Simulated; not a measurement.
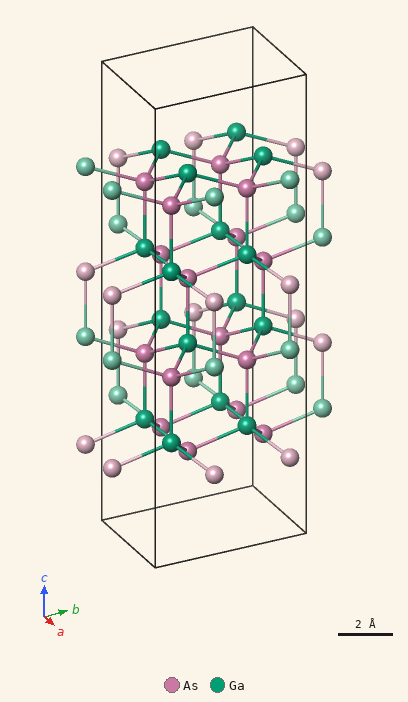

**Figure 1.** The input geometry (ball-and-stick view of the 2 × 2 repeat of the cell, with the vacuum cut short, seen slightly off an axis; neighbours outside the cell are drawn fainter). Near neighbours in the crystal (not all of them lie inside the picture): As has 3 Ga at 2.45 Å; Ga has 4 As at 2.43 to 2.56 Å; As has 4 Ga at 2.41 to 2.56 Å; Ga has 3 As at 2.41 Å.

## Single-point calculation of GaAs

GaAs (slab, 8 atoms in the cell), computed with DFT, PBEsol, plane waves, PAW, no spin polarisation.

The structure derives from a Materials Project entry.

The program's output
```
Engine: dft, x86_64-unknown-linux-gnu
Pseudopotentials: kind: paw
Pseudopotential: As, paw, valence charge 15, recommended cutoff 420 eV (normal), As.paw
Pseudopotential: Ga, paw, valence charge 13, recommended cutoff 420 eV (normal), Ga.paw
Functional definition: PBEsol
  exchange = pbesol_x
  correlation = pbesol_c
Crystal: 8 atoms, lattice volume = 354.072 Å³
Basis set: ecut = 420 eV, 7009 PW (Γ), exchange–correlation on 54×54×360 points (8 copies of the dense FFT grid, shifted against one another)
Bands: 68, of which v1, the nominal top of the filled ones, is band 56 counted from 1 (55 counted from 0)
Symmetry: 6 space group operations
Space group: P3m1 (ITA 156), of the structure as read, at distance tolerance 7.1e-5 Å
k-points: 12 of 81 (time reversal used)
Non-local potential: As, projectors of the file, l = 0: 2, l = 1: 2, l = 2: 3, l = 3: 1
Non-local potential: Ga, projectors of the file, l = 0: 2, l = 1: 2, l = 2: 3, l = 3: 1
PAW form: soft (Blöchl's): semilocal exchange-correlation on the pseudo side does not see the compensation charge
PAW frozen core: As, regenerated for the run's functional, and the local potential with it (the file was generated under x = pbe(κ = 0.804, μ = 0.2195149727645171), c = pbe(β = 0.06672455060314922))
PAW frozen core: Ga, regenerated for the run's functional, and the local potential with it (the file was generated under x = pbe(κ = 0.804, μ = 0.2195149727645171), c = pbe(β = 0.06672455060314922))
PAW one-centre angular grid: As, 590 points (default); XC on 64 Gauss nodes
PAW one-centre angular grid: Ga, 590 points (default); XC on 64 Gauss nodes
Initial density: superposition of atomic densities (neutral atoms: chi_scale 0, normalization atom), corrected by the library's trained network
Initial wavefunctions: pseudopotential atomic-orbital guess
Functional: x = pbesol(κ = 0.804, μ = 0.12345679012345678), c = pbesol(β = 0.046)
SCF iter   1: F=—  HF=-34225.224991 eV  |F-HF|=—  |Δ(HF+E_count)|=         —  Δρ=3.67e-3  dr2=1.42e0  ethr=1.77e-3  p=0.169 e·Å  D=8.63e-2 V/Å  ΔV_dip=-2.22 eV  dr2_dipole=1.06e0  V_vac-E_F(+/−)=3.59/5.80 eV  ⟨swp⟩=6.6  Hψ=3099  notcnv=0  defer=19
efield: sawtooth ramp at fractional position 0.9784 (placed from the atoms, in the widest stretch of the axis that holds none; the zero of the levels goes with the place), width 0.0400; the density the first Hamiltonian is built on has a dipole p = 0.169 e·Å; the dipole correction subtracts the counter field D = 8.63e-2 V/Å, which shifts the + side's vacuum level by -2.22 eV against the − side's; the planar-averaged density in the ramp window peaks in size at 4.2e-5 e/Å³
preconditioner: resta → Resta (q_TF=auto, 2.252 Å⁻¹)  ε∞=2.4, the Penn estimate 2.4013983282020734  [insulator: Δε(μ)=0.119 eV  Ē_g=14.145 eV  σ=0.050 eV  W_gap=0.66  ℏωp=16.7 eV  vacuum switching on, ρ_ref=1.5e-2 e/Å³]
SCF iter   2: F=—  HF=-34235.487773 eV  |F-HF|=—  |Δ(HF+E_count)|=    1.03e1  Δρ=4.26e-2  dr2=3.88e2  ethr=1.27e-3  p=0.613 e·Å  D=3.13e-1 V/Å  ΔV_dip=-8.05 eV  dr2_dipole=3.25e2  V_vac-E_F(+/−)=0.14/8.19 eV  ⟨swp⟩=4.0  Hψ=1202  notcnv=0  defer=60  κ⁻¹=1.0e0(r=1)
SCF iter   3: F=—  HF=-34225.180291 eV  |F-HF|=—  |Δ(HF+E_count)|=    1.03e1  Δρ=2.27e-3  dr2=1.87e-1  ethr=1.27e-3  p=0.186 e·Å  D=9.50e-2 V/Å  ΔV_dip=-2.44 eV  dr2_dipole=1.41e-1  V_vac-E_F(+/−)=3.55/5.99 eV  ⟨swp⟩=3.0  Hψ=1114  notcnv=0  defer=66  κ⁻¹=3.5e-5(r=2)
SCF iter   4: F=—  HF=-34225.176284 eV  |F-HF|=—  |Δ(HF+E_count)|=   4.01e-3  Δρ=9.59e-4  dr2=6.56e-2  ethr=1.67e-4  p=0.176 e·Å  D=9.01e-2 V/Å  ΔV_dip=-2.32 eV  dr2_dipole=4.89e-2  V_vac-E_F(+/−)=3.67/5.99 eV  ⟨swp⟩=1.7  Hψ=972  notcnv=0  defer=66  κ⁻¹=1.4e-5(r=3)
SCF iter   5: F=—  HF=-34225.175159 eV  |F-HF|=—  |Δ(HF+E_count)|=   1.12e-3  Δρ=7.04e-4  dr2=7.79e-3  ethr=5.86e-5  p=0.181 e·Å  D=9.24e-2 V/Å  ΔV_dip=-2.37 eV  dr2_dipole=3.40e-3  V_vac-E_F(+/−)=3.60/5.97 eV  ⟨swp⟩=1.8  Hψ=762  notcnv=0  defer=66  κ⁻¹=2.0e-6(r=4)
SCF iter   6: F=—  HF=-34225.174964 eV  |F-HF|=—  |Δ(HF+E_count)|=   1.95e-4  Δρ=2.87e-4  dr2=4.00e-3  ethr=6.95e-6  p=0.180 e·Å  D=9.20e-2 V/Å  ΔV_dip=-2.36 eV  dr2_dipole=3.32e-3  V_vac-E_F(+/−)=3.61/5.97 eV  ⟨swp⟩=2.0  Hψ=875  notcnv=0  defer=66  κ⁻¹=1.3e-7(r=5)
SCF iter   7: F=—  HF=-34225.175036 eV  |F-HF|=—  |Δ(HF+E_count)|=   7.16e-5  Δρ=2.26e-4  dr2=3.99e-3  ethr=3.57e-6  p=0.178 e·Å  D=9.11e-2 V/Å  ΔV_dip=-2.34 eV  dr2_dipole=3.63e-3  V_vac-E_F(+/−)=3.62/5.96 eV  ⟨swp⟩=1.0  Hψ=750  notcnv=0  defer=66  κ⁻¹=1.3e-7(r=6)
SCF iter   8: F=—  HF=-34225.174989 eV  |F-HF|=—  |Δ(HF+E_count)|=   4.74e-5  Δρ=8.35e-5  dr2=4.16e-4  ethr=3.57e-6  p=0.179 e·Å  D=9.15e-2 V/Å  ΔV_dip=-2.35 eV  dr2_dipole=3.60e-4  V_vac-E_F(+/−)=3.61/5.96 eV  ⟨swp⟩=1.0  Hψ=750  notcnv=0  defer=66  κ⁻¹=4.9e-9(r=7)
SCF iter   9: F=—  HF=-34225.174985 eV  |F-HF|=—  |Δ(HF+E_count)|=   3.79e-6  Δρ=1.68e-5  dr2=8.61e-6  ethr=3.71e-7  p=0.179 e·Å  D=9.17e-2 V/Å  ΔV_dip=-2.36 eV  dr2_dipole=6.80e-6  V_vac-E_F(+/−)=3.61/5.96 eV  ⟨swp⟩=1.4  Hψ=757  notcnv=0  defer=66  κ⁻¹=6.7e-10(r=8)
SCF iter  10: F=—  HF=-34225.175006 eV  |F-HF|=—  |Δ(HF+E_count)|=   2.08e-5  Δρ=6.77e-6  dr2=8.40e-7  ethr=7.68e-9  p=0.179 e·Å  D=9.17e-2 V/Å  ΔV_dip=-2.36 eV  dr2_dipole=6.73e-7  V_vac-E_F(+/−)=3.61/5.96 eV  ⟨swp⟩=2.0  Hψ=1168  notcnv=0  defer=66  κ⁻¹=3.5e-10(r=8)
SCF iter  11: F=-34225.175006 eV  HF=-34225.175006 eV  |F-HF|=1.42e-7  |Δ(HF+E_count)|=   9.33e-8  Δρ=2.66e-6  dr2=9.90e-8  ethr=8.93e-11  p=0.179 e·Å  D=9.17e-2 V/Å  ΔV_dip=-2.36 eV  dr2_dipole=7.45e-8  V_vac-E_F(+/−)=3.61/5.96 eV  ⟨swp⟩=13.2  Hψ=4146  notcnv=0
SCF 1 converged in 11 iterations: F = -34225.175006 eV  dr2 = 9.90e-8
  greatest PAW one-centre occupation: 0.999 electrons in one spin orbital (limit 2), on the As atom at site 0 (counted from 0), in its partial waves of l = 2
```

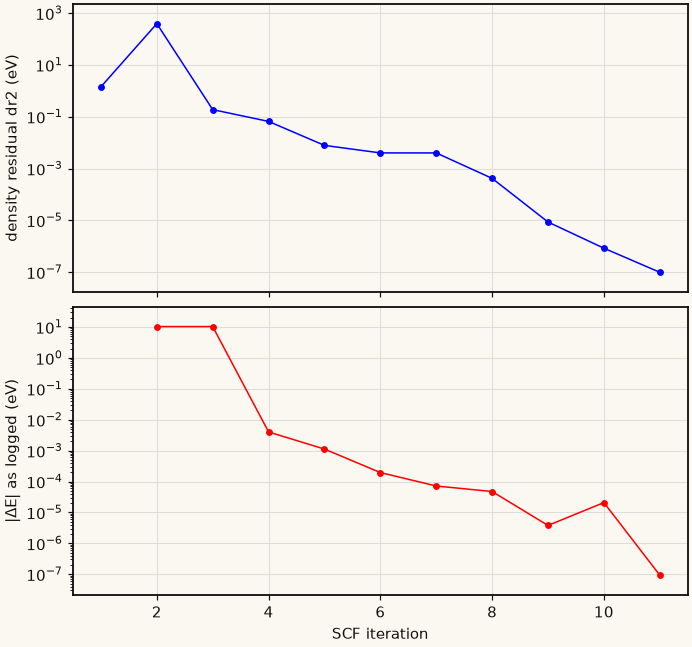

**Figure 2.** Convergence of the self-consistent field: density residual dr2 and size of the energy change against the SCF iteration. The residual comes down, with one marked jump up, by a factor of about 250, at step 2.

```
SCF converged after 11 iterations
Stability not checked: this state was not tested for a lower state beside it, because the mixer in use, unlike msr1, does not test its closes by its own steps (another_mixer; see scf.mixing.algorithm and scf.lower_state_search)
Free energy (F): -34225.175006 eV
Harris-Foulkes:  -34225.175006 eV  (|F-HF|=1.42e-7)
Internal energy: -34225.169388 eV  (E = F + TS)
E sigma→0 (E₀):  -34225.172197 eV
Entropy (-TS):   -0.005618 eV (-0.702 meV/atom)
Fermi energy:    1.787008 eV
Dipole field:    D = 0.091945 V/Å  (p = 0.179912 e·Å, saw-weighted, corrected)
Work function:   Φ+ = 3.6028 eV   Φ− = 5.9652 eV
Levels:          The Fermi level and band energies are counted from a zero that moves with the ramp; work functions are not
--- Per-component energies (eV) ---
  E_band       = -1967.962574
  E_kinetic    = 874.208572
  E_local      = -101992.995078  (includes V_loc(G=0)·N_el)
  E_nonlocal   = -971.862750
  E_hartree    = 50692.656568
  E_xc         = -587.215911
  E_vxc        = -547.033963  (∫ρ·V_xc dr)
  E_paw        = -14966.877213  (= ΣΔE_a)
  E_vpaw       = -715.447652  (= ΣTr[D̂ρ^β])
  E_aug_tail   = -0.000468  (compensation charges beyond the density's cutoff)
  E_efield     = 0.008271  (sawtooth field / dipole correction)
  E_vefield    = -0.124600  (∫n·V_field dr)
  E_ewald      = 32719.590995
  E_core_change = 7.317626  (= ΣΔE_core)
  E_smearing   = -0.005618  (= −TS)
  E_closure    = 0.000000  (closes the sum)
  Σ components = -34225.175006   (vs F -34225.175006, Δ=0.00e0)
--- Forces (eV/Å), atoms counted from 1 ---
  atom   1  As     0.00000000    -0.00000000     0.00573020
  atom   2  Ga    -0.00000000     0.00000000    -0.00553916
  atom   3  As    -0.00000000     0.00000000     0.00624701
  atom   4  Ga     0.00000000    -0.00000000    -0.00733843
  atom   5  As     0.00000000    -0.00000000    -0.01140181
  atom   6  Ga    -0.00000000     0.00000000     0.00968057
  atom   7  As     0.00000000     0.00000000    -0.00152346
  atom   8  Ga     0.00000000    -0.00000000     0.00405481
  max |Σ_I F_I| component: 9.03e-5 eV/Å
--- Band table (eV; the first three rows and the last of 12) ---
  k-point 0: bands = ["-34.2251", "-34.2137", "-34.2137", "-34.2011", "-34.2011", "-33.7490", "-33.7490", "-33.7401", "-33.7337", "-33.7337", "-33.2311", "-33.2311", "-33.2259", "-33.2185", "-33.2185", "-32.5674", "-32.5674", "-32.5329", "-32.5329", "-32.5242", "-13.7811", "-13.7112", "-13.7112", "-13.6498", "-13.6498", "-13.4839", "-13.4078", "-13.4078", "-13.3502", "-13.3502", "-12.9604", "-12.8844", "-12.8844", "-12.8252", "-12.8252", "-12.2947", "-12.2245", "-12.2245", "-12.1671", "-12.1671", "-11.2262", "-10.5636", "-9.8708", "-8.9062", "-4.4195", "-2.9415", "-1.2280", "0.2109", "0.2109", "0.7977", "0.8019", "0.8019", "1.4263", "1.4263", "2.0310", "2.3316", "2.3316", "2.4619", "2.9768", "3.6330", "3.8823", "5.1463", "5.1463", "5.4443", "5.8098", "5.8098", "6.2168", "6.4727"]
  k-point 1: bands = ["-34.2250", "-34.2138", "-34.2137", "-34.2011", "-34.2009", "-33.7490", "-33.7488", "-33.7400", "-33.7338", "-33.7337", "-33.2311", "-33.2310", "-33.2259", "-33.2186", "-33.2185", "-32.5674", "-32.5672", "-32.5330", "-32.5329", "-32.5241", "-13.7821", "-13.7138", "-13.7096", "-13.6510", "-13.6473", "-13.4823", "-13.4130", "-13.4056", "-13.3516", "-13.3487", "-12.9586", "-12.8895", "-12.8818", "-12.8267", "-12.8241", "-12.2927", "-12.2294", "-12.2224", "-12.1683", "-12.1657", "-11.1020", "-10.4446", "-9.7559", "-8.7903", "-4.3777", "-2.9650", "-1.4887", "-0.7760", "-0.2777", "-0.0304", "0.1365", "0.5726", "1.0983", "1.2050", "1.6686", "2.1086", "2.4813", "3.0046", "3.7463", "4.2633", "4.6511", "4.9841", "5.5210", "5.5393", "5.7014", "6.1162", "6.2346", "6.5059"]
  k-point 2: bands = ["-34.2247", "-34.2139", "-34.2137", "-34.2011", "-34.2005", "-33.7490", "-33.7484", "-33.7398", "-33.7339", "-33.7337", "-33.2312", "-33.2306", "-33.2256", "-33.2187", "-33.2184", "-32.5674", "-32.5668", "-32.5331", "-32.5329", "-32.5239", "-13.7885", "-13.7157", "-13.7063", "-13.6540", "-13.6402", "-13.4825", "-13.4213", "-13.4007", "-13.3552", "-13.3439", "-12.9581", "-12.8982", "-12.8760", "-12.8303", "-12.8202", "-12.2909", "-12.2382", "-12.2178", "-12.1716", "-12.1612", "-10.7469", "-10.1065", "-9.4319", "-8.4621", "-4.3995", "-3.3666", "-2.5292", "-1.8562", "-1.5016", "-0.7867", "-0.5234", "0.0957", "0.2521", "0.7391", "1.6412", "1.7542", "2.1400", "3.2367", "3.9202", "4.3087", "4.8965", "5.5718", "5.7112", "6.2102", "6.3349", "6.4753", "7.0311", "7.1839"]
  k-point 11: bands = ["-34.2242", "-34.2141", "-34.2138", "-34.2004", "-34.2004", "-33.7485", "-33.7482", "-33.7392", "-33.7339", "-33.7338", "-33.2307", "-33.2304", "-33.2251", "-33.2186", "-33.2186", "-32.5667", "-32.5665", "-32.5332", "-32.5331", "-32.5233", "-13.8080", "-13.7070", "-13.7059", "-13.6547", "-13.6298", "-13.4947", "-13.4208", "-13.3992", "-13.3542", "-13.3382", "-12.9687", "-12.8988", "-12.8726", "-12.8294", "-12.8167", "-12.2984", "-12.2405", "-12.2166", "-12.1698", "-12.1572", "-9.3539", "-8.9356", "-8.3734", "-7.3422", "-5.4760", "-5.1457", "-4.5938", "-3.8445", "-3.0422", "-2.3741", "-1.6946", "-1.1319", "-0.7822", "-0.7635", "0.0411", "1.6462", "2.0568", "4.1643", "4.3408", "5.1962", "5.6835", "5.8406", "7.0786", "7.0824", "7.5105", "8.0566", "8.1003", "8.2995"]
```

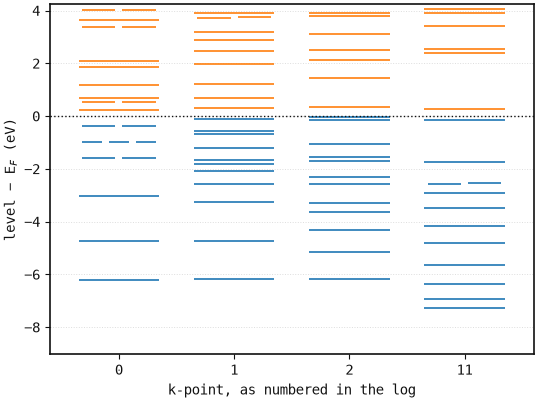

**Figure 3.** Kohn–Sham levels near the Fermi level (dotted) at the few k-points that the log prints; levels within 0.02 eV of each other stand side by side. The system is metallic on the full mesh.

This output came from the following input.

Input file
```yaml
crystal:
  lattice:
    - [3.9890780711, 0.0, 0.0]
    - [-1.9945390356, 3.4546429473, 0.0]
    - [0.0, 0.0, 25.6930325844]
  atoms:
    - { symbol: As, position: [0.3333333333, 0.6666666667, 0.2893088095] }
    - { symbol: Ga, position: [0.6666666667, 0.3333333333, 0.3222306661] }
    - { symbol: As, position: [0.6666666667, 0.3333333333, 0.4209788485] }
    - { symbol: Ga, position: [0.3333333333, 0.6666666667, 0.4515866287] }
    - { symbol: As, position: [0.3333333333, 0.6666666667, 0.5494067898] }
    - { symbol: Ga, position: [0.6666666667, 0.3333333333, 0.5796900531] }
    - { symbol: As, position: [0.6666666667, 0.3333333333, 0.6793508665] }
    - { symbol: Ga, position: [0.3333333333, 0.6666666667, 0.7074473377] }
basis:
  ecutwfc: 420
kpoints:
  mp_grid: { grid: [9, 9, 1] }
hamiltonian:
  xc: pbesol
scf:
  occupations: { method: gaussian, width: 0.05 }
  mixing: { preconditioner: resta }
output:
  forces: true
  eigenvalues: true
efield:
  axis: 3
  dipole_correction: true
  ramp_width: 0.04
```

Launch command:
```bash
dft run input.yaml --threads 1 --pin off --max-ram 2560MiB --backend cpu --events-out ev --progress --plain --runs-dir out
```

Key numbers

```csv
quantity,value
outcome,converged
electrons treated,112
free energy,−34225.1750 eV
Fermi energy,1.787 eV
gap on the k-point mesh,none (metallic)
largest force (length of the vector),0.011 eV/Å
hardware,"1 thread of Intel Xeon @ 2.50GHz (Skylake/Cascade Lake), 32 GiB of memory available, shared host"
wall time,24 s
peak memory,0.65 GiB
```

Settings chosen away from the usual ones: scf.mixing.preconditioner set to resta.
